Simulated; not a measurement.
## G0W0 on several functionals: SrSnO3 (Pm-3m)

How much of the starting functional survives in the G0W0 gap of SrSnO3 (Pm-3m)?

Program: an electronic-structure code. Level of theory: G0W0 on several functionals, plane waves, PAW. Results are calculated unless marked as measured.

The database entry behind the starting cell is an old determination (1946), so it need not match the best structure at ambient conditions.

In doubt: masses and optical values from hybrid runs of this build are listed as unsure (steps 3, 4), which bears on the screening that GW takes from such a start.

**1. Starting point**

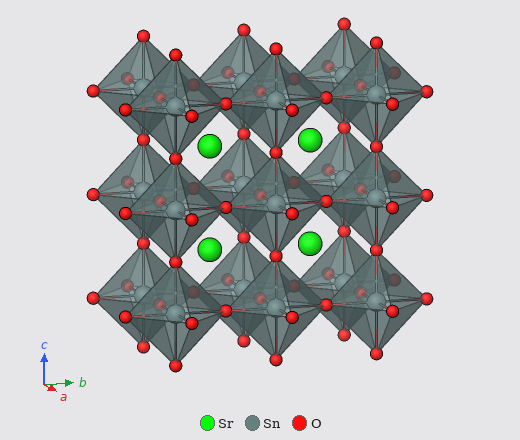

The starting structure, seen slightly off an axis (strontium green, tin teal, oxygen red). 1×2×2 cells are drawn. Some periodic images of atoms are drawn too.

The cell and positions come from the Crystallography Open Database and are kept as given unless a step says otherwise. The default PAW set here is soft_2. Its files were made with PBE.

**2. G0W0 on LDA**

G0W0 replaces the xc potential by the self-energy, built once from these orbitals. Only a window of levels is corrected, while the sums run over the empty bands that the input names.

This step: G0W0 on LDA, plane waves, PAW.

input.yaml reads:

```yaml
crystal:
  lattice:
    - [4.0254, 0.0, 0.0]
    - [0.0, 4.0254, 0.0]
    - [0.0, 0.0, 4.0254]
  atoms:
    - { symbol: Sr, position: [0.5, 0.5, 0.5] }
    - { symbol: Sn, position: [0.0, 0.0, 0.0] }
    - { symbol: O, position: [0.5, 0.0, 0.0] }
    - { symbol: O, position: [0.0, 0.5, 0.0] }
    - { symbol: O, position: [0.0, 0.0, 0.5] }
kpoints:
  mp_grid: { grid: [4, 4, 4] }
hamiltonian:
  xc: lda
scf:
  occupations: { method: fixed }
gw:
  n_empty_bands: 516
  ecut_chi: 230.0
  qp_bands: [v2, c2]
  qp_kpoints: band_edges
  screening: { model: contour_deformation }
```

Run with:

```sh
$ dft run input.yaml --threads 3 --pin off --max-ram 92160MiB --backend cuda --events-out ev --progress --plain --runs-dir out --devices 1 --max-vram 13GiB  # rebuilt from the run's record
```

Numbers of over 12 decimals in the logs are rounded to 6 here.

Output:

```text
GPUs: using 1 of 1 available (devices: 1).
Engine: dft, x86_64-unknown-linux-gnu
Pseudopotentials: kind: paw
Pseudopotential: Sr, paw, valence charge 10, recommended cutoff 420 eV (normal), Sr.paw
Pseudopotential: Sn, paw, valence charge 14, recommended cutoff 420 eV (normal), Sn.paw
Pseudopotential: O, paw, valence charge 6, recommended cutoff 420 eV (normal), O.paw
Functional definition: SPW92
  exchange = slater_x
  correlation = pw_c
device memory: the entry about to start is reckoned to put 0.6 GiB on a device that reports 60.2 GiB free (of which the cap on the GPU budget leaves the run 13.0 GiB)
GPU FFT provider: cuFFT
GPU libraries: cuBLAS 13.8.2, cuFFT 12.4.0, cuSOLVER 12.3.4
Crystal: 5 atoms, lattice volume = 65.227 Å³
Basis set: ecut = 420 eV, 1309 PW (Γ)
Bands: 26, of which v1, the nominal top of the filled ones, is band 21 counted from 1 (20 counted from 0)
Symmetry: 48 space group operations
Space group: Pm-3m (ITA 221), of the structure as read, at distance tolerance 4.0e-5 Å
k-points: 10 of 64
Non-local potential: Sr, projectors of the file, l = 0: 3, l = 1: 2, l = 2: 2
Non-local potential: Sn, projectors of the file, l = 0: 2, l = 1: 2, l = 2: 2, l = 3: 2
Non-local potential: O, projectors of the file, l = 0: 2, l = 1: 2, l = 2: 1
PAW form: soft (Blöchl's): semilocal exchange-correlation on the pseudo side does not see the compensation charge
PAW frozen core: Sr, regenerated for the run's functional, and the local potential with it (the file was generated under x = pbe(κ = 0.804, μ = 0.219515), c = pbe(β = 0.066725))
PAW frozen core: Sn, regenerated for the run's functional, and the local potential with it (the file was generated under x = pbe(κ = 0.804, μ = 0.219515), c = pbe(β = 0.066725))
PAW frozen core: O, regenerated for the run's functional, and the local potential with it (the file was generated under x = pbe(κ = 0.804, μ = 0.219515), c = pbe(β = 0.066725))
PAW one-centre angular grid: Sr, 110 points (default); XC on 64 Gauss nodes
PAW one-centre angular grid: Sn, 590 points (default); XC on 64 Gauss nodes
PAW one-centre angular grid: O, 110 points (default); XC on 64 Gauss nodes
Initial density: superposition of atomic densities (neutral atoms: chi_scale 0, normalization atom), corrected by the library's trained network
Initial wavefunctions: pseudopotential atomic-orbital guess
GPU buffer pool allocated for 19683 grid points (all kernels)
GPU transforms: local potential and band sums: pruned to the plane-wave sphere, on 27×27×27
Functional: x = slater, c = lda
SCF iter   1: F=—  HF=-10993.607200 eV  |F-HF|=—  |Δ(HF+E_count)|=         —  Δρ=1.74e-2  dr2=1.70e-1  ethr=1.77e-3  ⟨swp⟩=5.2  Hψ=1230  notcnv=0  defer=21
preconditioner: auto → Resta (q_TF=auto, 2.535 Å⁻¹)  ε∞=3.7  [insulator: Δε(μ)=1.446 eV  Ē_g=17.664 eV  n_scr=18 (ndim 8)  ℏωp=29.1 eV  f_vac=0.001  ε∞_Penn≈3.7]
SCF iter   2: F=—  HF=-10993.560183 eV  |F-HF|=—  |Δ(HF+E_count)|=   4.70e-2  Δρ=4.75e-3  dr2=4.81e-3  ethr=4.04e-4  ⟨swp⟩=2.1  Hψ=442  notcnv=0  defer=25
SCF iter   3: F=—  HF=-10993.558500 eV  |F-HF|=—  |Δ(HF+E_count)|=   1.68e-3  Δρ=2.07e-3  dr2=1.45e-3  ethr=1.15e-5  ⟨swp⟩=2.3  Hψ=457  notcnv=0  defer=26
SCF iter   4: F=—  HF=-10993.558063 eV  |F-HF|=—  |Δ(HF+E_count)|=   4.37e-4  Δρ=6.27e-4  dr2=1.31e-4  ethr=3.45e-6  ⟨swp⟩=1.7  Hψ=257  notcnv=0  defer=22
SCF iter   5: F=—  HF=-10993.558023 eV  |F-HF|=—  |Δ(HF+E_count)|=   3.97e-5  Δρ=8.54e-5  dr2=3.03e-6  ethr=3.12e-7  ⟨swp⟩=2.8  Hψ=429  notcnv=0  defer=13
SCF iter   6: F=-10993.558023 eV  HF=-10993.558023 eV  |F-HF|=3.90e-8  |Δ(HF+E_count)|=   1.10e-7  Δρ=9.77e-6  dr2=7.56e-8  ethr=2.38e-10  ⟨swp⟩=9.5  Hψ=1297  notcnv=0
SCF 1 converged in 6 iterations: F = -10993.558023 eV  dr2 = 7.56e-8
  greatest PAW one-centre occupation: 0.998 electrons in one spin orbital (limit 2), on the Sn atom at site 1 (counted from 0), in its partial waves of l = 2
device memory: the entry about to start is reckoned to put 0.7 GiB on a device that reports 59.5 GiB free (of which the cap on the GPU budget leaves the run 13.0 GiB)
NSCF: frozen V_eff on 10 k-points, pencils in batches of 32, up to order 104
the band table was solved once the SCF had ended and its energy, with any forces and stress, was formed, with the checks that follow a solve (1255 applications of the Hamiltonian). They found nothing against the state; the energy, forces and stress were not computed again (output.eigenvalues in the input reference)
device memory: the entry about to start is reckoned to put 4.2 GiB on a device that reports 59.5 GiB free (of which the cap on the GPU budget leaves the run 13.0 GiB)
NSCF: frozen V_eff on 10 k-points
G₀W₀ screening: q 1/10
[... further progress lines ...]
SCF converged after 6 iterations
Free energy (F): -10993.558023 eV
Harris-Foulkes:  -10993.558023 eV  (|F-HF|=3.90e-8)
Internal energy: -10993.558023 eV  (E = F + TS)
E sigma→0 (E₀):  -10993.558023 eV
Fermi energy:    9.538639 eV
--- Per-component energies (eV) ---
  E_band       = -93.394444
  E_kinetic    = 963.418029
  E_local      = -2355.368840  (includes V_loc(G=0)·N_el)
  E_nonlocal   = 331.593068
  E_hartree    = 1018.102939
  E_xc         = -767.324588
  E_vxc        = -540.212735  (∫ρ·V_xc dr)
  E_paw        = -7046.556143  (= ΣΔE_a)
  E_vpaw       = -529.046893  (= ΣTr[D̂ρ^β])
  E_aug_tail   = 0.007428  (compensation charges beyond the density's cutoff)
  E_ewald      = -3138.439715
  E_core_change = 1.009798  (= ΣΔE_core)
  E_smearing   = -0.000000  (= −TS)
  E_closure    = -0.000000  (closes the sum)
  Σ components = -10993.558023   (vs F -10993.558023, Δ=0.00e0)
--- Band table (eV; the first three rows and the last of 10) ---
  k-point 0: bands = [... 17 lower, 8.4035, 8.6760, 8.6760, 8.6760, 11.1609, 14.6624, 14.6624, 15.4191, ... 1 higher]
  k-point 1: bands = [... 17 lower, 8.2509, 8.2509, 8.5267, 8.5267, 13.0315, 15.4714, 15.5361, 16.6429, ... 1 higher]
  k-point 2: bands = [... 17 lower, 8.2232, 8.2232, 8.2817, 8.2817, 15.1553, 16.3590, 16.4361, 17.1009, ... 1 higher]
  k-point 9: bands = [... 17 lower, 8.9337, 9.5386, 9.5386, 9.5386, 15.0931, 15.0931, 15.0931, 18.3784, ... 1 higher]
--- G₀W₀: contour deformation, 7 samples at zero and on the imaginary axis and 2 off it, 64 q-points, 516 empty bands' worth ---
  eigenvalues of the whole cell's RPA ε∞ on this k-mesh (on a slab, of 1 + 4πα/V) = 4.2380, 4.2380, 4.2380; static W/v taken at q = 0 is 0.235959
  bands read: the sum over 537 bands ends inside a degenerate multiplet in 4 slots, whose members it reads at an even weight; the widest, k=0: bands 537 to 539 (counted from 1) at 1/3 each
  gw.qp_kpoints: band_edges: 6 of 10 stored k-points solved, in 1 pass; an edge of the gap read off the rows below is read off those points alone
    valence top: of the k-points left out ik 4 came nearest to being solved in a further pass, in band 21 (counted from 1, as in the quasiparticle table): it holds the edge there only if its correction is more favourable than any solved in that band by at least 0.557 eV; those differ by 0.068 eV
    conduction bottom: of the k-points left out ik 1 came nearest to being solved in a further pass, in band 22 (counted from 1, as in the quasiparticle table): it holds the edge there only if its correction is more favourable than any solved in that band by at least 1.871 eV; those differ by 0.424 eV
    ik  band        ε_KS         Σx   Σc(E_QP)       V_xc       Z   E_QP_lin       E_QP  E_QP is
     0    20      8.6760   -25.8473     4.3075   -20.6029  0.7539     7.7248     7.7391  root
     0    21      8.6760   -25.8473     4.3075   -20.6029  0.7539     7.7248     7.7391  root
     0    22     11.1609   -14.6987    -4.0881   -19.7025  0.8234    12.0836    12.0765  root
     0    23     14.6624    -6.2013    -4.5016   -11.7928  0.8389    15.7666    15.7523  root
     5    20      8.9174   -27.7584     3.5632   -23.3890  0.7677     8.1025     8.1113  root
     5    21      9.4628   -26.1751     4.4263   -20.7931  0.7549     8.4928     8.5071  root
     5    22     16.6481   -10.6217    -5.0565   -17.0173  0.8007    18.0166    17.9873  root
     5    23     17.2688    -8.4947    -5.0111   -14.8786  0.8120    18.6725    18.6416  root
     6    20      8.8807   -25.9331     4.2720   -20.7220  0.7556     7.9275     7.9416  root
     6    21      8.9368   -25.7830     4.5538   -20.2246  0.7522     7.9152     7.9321  root
     6    22     14.6401   -13.9873    -4.6199   -19.7470  0.8051    15.7963    15.7798  root
     6    23     16.4060    -7.5824    -4.8116   -13.6394  0.8254    17.6734    17.6513  root
     7    20      8.8073   -25.6733     4.3300   -20.3879  0.7547     7.8369     7.8519  root
     7    21      9.1066   -25.8450     4.4875   -20.3686  0.7536     8.1017     8.1177  root
     7    22     15.8362   -12.6702    -4.8530   -18.7251  0.8012    17.0597    17.0381  root
     7    23     16.4928    -9.0410    -4.7377   -15.0073  0.8191    17.7424    17.7213  root
     8    20      8.9255   -27.7792     3.5661   -23.4081  0.7676     8.1117     8.1205  root
     8    21      9.5003   -26.2663     4.4305   -20.8837  0.7549     8.5340     8.5482  root
     8    22     15.8653    -9.6192    -4.7309   -15.5696  0.8173    17.1050    17.0848  root
     8    23     16.1907    -9.5035    -4.6684   -15.3567  0.8199    17.3944    17.3755  root
     9    20      9.5386   -26.3621     4.4354   -20.9779  0.7549     8.5760     8.5900  root
     9    21      9.5386   -26.3621     4.4354   -20.9779  0.7549     8.5760     8.5900  root
     9    22     15.0931    -8.5201    -4.5878   -14.2287  0.8308    16.2289    16.2139  root
     9    23     15.0931    -8.5201    -4.5878   -14.2287  0.8308    16.2289    16.2139  root
```

Wall time 16 s (1 × NVIDIA H100 80GB HBM3 (shared by 6 runs) with 3 threads of AMD EPYC 7R13 (Zen 3), shared host); peak memory 1.7 GiB; 21 s of CPU time.

This step gave:

```
bands summed                                 : 537
RPA ε∞ on this mesh (eigenvalues)            : 4.238, 4.238, 4.238
plane waves in the screening matrix          : 485
q-points in the mesh                         : 64
G0W0 gap on the mesh                         : 3.487 eV
k of the valence top                         : -0.5, -0.5, -0.5
k of the conduction bottom                   : 0, 0, 0
starting gap on the mesh                     : 1.622 eV
Z at the valence top                         : 0.7549
Z at the conduction bottom                   : 0.8234
least direct G0W0 gap on the computed points : 4.337 eV
```

The gap on the mesh goes from 1.62 eV to 3.49 eV, a correction of +1.86 eV. Between the two edge states, bare exchange in place of the xc potential would open the gap by 10.39 eV, and correlation takes back 8.52 eV.

**3. G0W0 on HSE06**

One-shot GW remembers its start. Another functional's orbitals and levels show by how much.

This step: G0W0 on HSE06, plane waves, PAW.

Edit input.yaml of step 2 so:

```diff
@@ -14,3 +14,3 @@
 hamiltonian:
-  xc: lda
+  xc: hse06
 scf:
```

Output:

```text
GPUs: using 1 of 1 available (devices: 1).
[...]
davidson cushion auto → on  (no smearing: the cushion is to keep the highest requested band from converging to the state above it; pin scf.eigensolver.cushion to override)
[...]
GPU FFT provider: cuFFT
GPU libraries: cuBLAS 13.8.2, cuFFT 12.4.0, cuSOLVER 12.3.4
Crystal: 5 atoms, lattice volume = 65.227 Å³
Basis set: ecut = 420 eV, 1309 PW (Γ)
Bands: 26, of which v1, the nominal top of the filled ones, is band 21 counted from 1 (20 counted from 0)
[... 1 set-up line as in the run before ...]
[...]
k-points: 10 of 64
[...]
GPU buffer pool allocated for 19683 grid points (all kernels)
[...]
SCF iter   1: F=—  HF=-11273.964312 eV  |F-HF|=—  |Δ(HF+E_count)|=         —  Δρ=1.17e-3  dr2=4.10e-4  ethr=1.77e-3  ⟨swp⟩=9.5  Hψ=1343  notcnv=0
[...]
SCF iter   2: F=-11273.966409 eV  HF=-11273.966223 eV  |F-HF|=1.86e-4  |Δ(HF+E_count)|=   1.91e-3  Δρ=4.87e-4  dr2=4.43e-5  ethr=9.76e-7  ⟨swp⟩=7.2  Hψ=1175  notcnv=0  defer=11
SCF 1 stopped early in 2 iterations: F = -11273.966409 eV  dr2 = 4.43e-5
[...]
GPU FFT provider: cuFFT
GPU libraries: cuBLAS 13.8.2, cuFFT 12.4.0, cuSOLVER 12.3.4
[...]
GPU buffer pool allocated for 19683 grid points (all kernels)
[...]
Free energy (F): -11280.342701 eV
Frozen-core exchange: fock
[...]
Internal energy: -11280.342701 eV  (E = F + TS)
E sigma→0 (E₀):  -11280.342701 eV
Fermi energy:    8.732791 eV
[...]
--- Band table (eV; the first three rows and the last of 10) ---
  k-point 0: bands = [... 17 lower, 7.5133, 7.8932, 7.8932, 7.8932, 12.2573, 15.6928]
  k-point 1: bands = [... 17 lower, 7.3626, 7.3626, 7.7233, 7.7233, 14.1405, 16.5378]
  k-point 2: bands = [... 17 lower, 7.3168, 7.3168, 7.4712, 7.4712, 16.4553, 17.4834]
  k-point 9: bands = [... 17 lower, 8.3460, 8.7328, 8.7328, 8.7328, 16.1613, 16.1613]
  guard bands above this table: 3 of the run's 26 bands. The solve was not asked for them (output.publish_guard_bands: true or output.eigenvalues: true publishes all)
[...]
0    20      7.8932   -26.0049     3.8455   -21.7419  0.7945     7.4743     7.4758  root
     0    21      7.8932   -26.0049     3.8455   -21.7419  0.7945     7.4743     7.4758  root
     0    22     12.2573   -13.7921    -3.9958   -18.2353  0.8549    12.7056    12.7047  root
     0    23     15.6928    -5.9901    -4.0890   -10.5763  0.8682    16.1915    16.1901  root
     3    20      7.5869   -25.4884     3.9485   -21.0682  0.7935     7.1131     7.1152  root
     3    21      8.1850   -26.2707     3.8369   -22.0168  0.7956     7.7666     7.7681  root
     3    22     15.2749   -14.2438    -4.1946   -19.0330  0.8394    15.8713    15.8694  root
     3    23     17.0448    -7.1370    -4.2293   -11.9824  0.8589    17.6633    17.6609  root
[...]
9    20      8.7328   -26.4499     3.9676   -22.0864  0.7945     8.3356     8.3369  root
     9    21      8.7328   -26.4499     3.9676   -22.0864  0.7945     8.3356     8.3369  root
     9    22     16.1613    -8.1439    -4.2098   -12.9251  0.8611    16.7344    16.7326  root
     9    23     16.1613    -8.1439    -4.2098   -12.9251  0.8611    16.7344    16.7326  root
```

Wall time 42 s (1 × NVIDIA H100 80GB HBM3 (shared by 6 runs) with 3 threads); peak memory 1.8 GiB.

This step gave:

| Item | Value |
| --- | --- |
| bands summed | 537 |
| RPA ε∞ on this mesh (eigenvalues) | 3.254, 3.254, 3.254 |
| plane waves in the screening matrix | 485 |
| q-points in the mesh | 64 |
| G0W0 gap on the mesh | 4.368 eV |
| k of the valence top | -0.5, -0.5, -0.5 |
| k of the conduction bottom | 0, 0, 0 |
| starting gap on the mesh | 3.525 eV |
| Z at the valence top | 0.7945 |
| Z at the conduction bottom | 0.8549 |
| least direct G0W0 gap on the computed points | 5.229 eV |

Against the run with 4×4×4 mesh, 516 empty bands, screening to 230 eV on LDA, the gap moves by +0.88 eV, while the start moved by +1.90 eV.

**4. G0W0 on PBE0**

This step: G0W0 on PBE0, plane waves, PAW.

Edit input.yaml of step 3 so:

```diff
@@ -14,3 +14,3 @@
 hamiltonian:
-  xc: hse06
+  xc: pbe0
 scf:
```

Output:

```text
GPUs: using 1 of 1 available (devices: 1).
[...]
GPU FFT provider: cuFFT
GPU libraries: cuBLAS 13.8.2, cuFFT 12.4.0, cuSOLVER 12.3.4
Crystal: 5 atoms, lattice volume = 65.227 Å³
Basis set: ecut = 420 eV, 1309 PW (Γ)
Bands: 26, of which v1, the nominal top of the filled ones, is band 21 counted from 1 (20 counted from 0)
[... 1 set-up line as in the run before ...]
[...]
k-points: 10 of 64
[...]
3    22     15.6452   -14.2267    -4.1114   -18.6509  0.8476    15.9583    15.9578  root
     3    23     17.4115    -7.1184    -4.1222   -11.5913  0.8665    17.7629    17.7622  root
[...]
9    20      8.3379   -26.4514     3.8298   -22.4883  0.8044     8.2045     8.2046  root
     9    21      8.3379   -26.4514     3.8298   -22.4883  0.8044     8.2045     8.2046  root
     9    22     16.5219    -8.1385    -4.1121   -12.5573  0.8682    16.8290    16.8285  root
     9    23     16.5219    -8.1385    -4.1121   -12.5573  0.8682    16.8290    16.8285  root
[key lines of the parts left out:]
Free energy (F): -11279.694401 eV
Fermi energy:    8.337896 eV
```

The job ended after 36 s (1 × NVIDIA H100 80GB HBM3 (shared by 6 runs) with 3 threads; peak memory 1.8 GiB; 45 s of CPU time).

Numbers from this step:

| Property | Result |
| --- | --- |
| bands summed | 537 |
| RPA ε∞ on this mesh (eigenvalues) | 3.108, 3.108, 3.108 |
| plane waves in the screening matrix | 485 |
| G0W0 gap on the mesh | 4.574 eV |
| k of the valence top | -0.5, -0.5, -0.5 |
| k of the conduction bottom | 0, 0, 0 |
| starting gap on the mesh | 4.257 eV |
| least direct G0W0 gap on the computed points | 5.437 eV |

Against the run with 4×4×4 mesh, 516 empty bands, screening to 230 eV on HSE06, the gap moves by +0.21 eV, while the start moved by +0.73 eV.

**5. The starts together**

All on the 4×4×4 mesh with 516 empty bands and screening to 230 eV. Times are wall times on 1 × NVIDIA H100 80GB HBM3 (shared by 6 runs) with 3 threads of AMD EPYC 7R13 (Zen 3), shared host, good to a factor of about two.

| start | starting gap (eV) | shift (eV) | G0W0 gap (eV) | RPA ε∞ (harmonic mean) | Z (valence, conduction) | time |
| --- | --- | --- | --- | --- | --- | --- |
| LDA | 1.62 | +1.86 | 3.49 | 4.24 | 0.75, 0.82 | 16 s |
| HSE06 | 3.52 | +0.84 | 4.37 | 3.25 | 0.79, 0.85 | 42 s |
| PBE0 | 4.26 | +0.32 | 4.57 | 3.11 | 0.80, 0.86 | 36 s |

The parts of the quasiparticle energy at the two band edges (eV; QP = start + Σx + Σc − Vxc):

| run | edge | start | Σx | Σc | Vxc | Z | QP |
| --- | --- | --- | --- | --- | --- | --- | --- |
| LDA | valence top | 9.54 | -26.36 | 4.44 | -20.98 | 0.75 | 8.59 |
| LDA | conduction bottom | 11.16 | -14.70 | -4.09 | -19.70 | 0.82 | 12.08 |
| HSE06 | valence top | 8.73 | -26.45 | 3.97 | -22.09 | 0.79 | 8.34 |
| HSE06 | conduction bottom | 12.26 | -13.79 | -4.00 | -18.24 | 0.85 | 12.70 |
| PBE0 | valence top | 8.34 | -26.45 | 3.83 | -22.49 | 0.80 | 8.20 |
| PBE0 | conduction bottom | 12.60 | -13.78 | -3.93 | -17.89 | 0.86 | 12.78 |

For a hybrid start, Vxc holds its share of exact exchange.

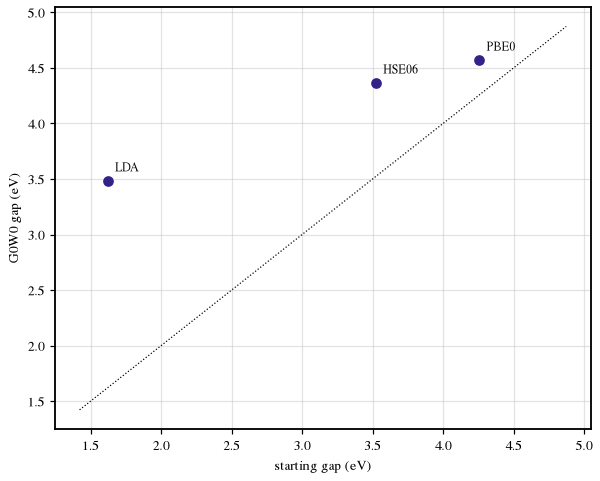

G0W0 gap against starting gap; on the dotted line the correction would vanish.

**6. What came out**

```json
{
  "G0W0@LDA": "3.49 eV (start 1.62 eV)",
  "G0W0@HSE06": "4.37 eV (start 3.52 eV)",
  "G0W0@PBE0": "4.57 eV (start 4.26 eV)",
  "known limits": "not at the basis limit; no spin-orbit coupling; coarse k mesh"
}
```

In words: The starting gaps span 2.63 eV and the G0W0 gaps 1.09 eV. Between LDA and PBE0, 1.09 eV of the 2.63 eV survives, 41 %. PBE0 screens less than LDA (ε∞ 3.11 against 4.24). Of the 1.09 eV by which its G0W0 gap is higher, the correlation part gives +0.77 eV, and exchange with the one-particle terms, which follow the orbitals, +0.32 eV. The smallest correction, +0.32 eV, is on PBE0, the start nearest to reproducing itself. Bands and cutoff are finite, so the gap is not at the basis limit. The miss can reach some tenths of an eV and take either sign; the mesh is an error of its own. The 4×4×4 mesh is coarse for this cell (its supercell is 16 Å along the shortest edge). The RPA ε∞ on it, from the LDA start, is 4.24; such meshes misread the long-range screening, most where the gap is narrow. The program warns that the mesh is coarse for exact exchange, which bears on the hybrid start's gap. This is the ideal cubic cell; many perovskites, halides above all, are cubic only on average, and local tilts or off-centring can widen the gap. The many-body steps are scalar-relativistic: spin-orbit coupling is not in them.

[Paths, hosts, dates, memory and timing lines, banners, echoed tables and standing remarks are left out of the program output.]

[Logs are printed without paths, hosts, clocks, repeated set-up lines and the standing remarks that a program may print on its own settings, such as how far it seeks lower states.]

[Runs of the session that timed out or met a known fault of the program may be left out.]

[Cells called generated may have been cut or substituted from an entry of the Crystallography Open Database or the Materials Project.]

[Hosts, paths, dates, database ids (printed as entryN), source tags and the programs' standing remarks are cut or masked in the printed files.]
